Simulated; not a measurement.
# Vibrational modes of EuCd₂As₂

EuCd₂As₂ (space group P3̄m1, No. 164); a = 4.419 Å and c = 7.210 Å. Drawn is one of the zone-centre modes. The arrows give direction and relative size of each atom's displacement. Modes computed with PBEsol+U by linear response (a plane-wave cutoff of 420 eV and 9 × 9 × 6 k-points), at the computed lattice constants.

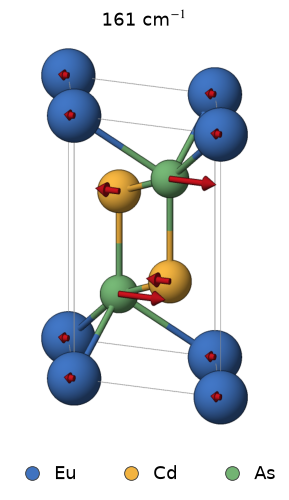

The mode at 161 cm⁻¹ is twofold, so the motion can also point elsewhere; in it As has 69 % of the kinetic energy.

The run is spin-polarised and ferromagnetic; other magnetic orders weren't compared here.

Measured cost: 86 s on 1 × NVIDIA GB200 with 16 threads of Arm Neoverse V2, shared host (DFPT phonons, PBEsol+U, spin-polarised, EuCd2As2, 5 atoms, k-mesh 9×9×6, cutoff 420 eV).
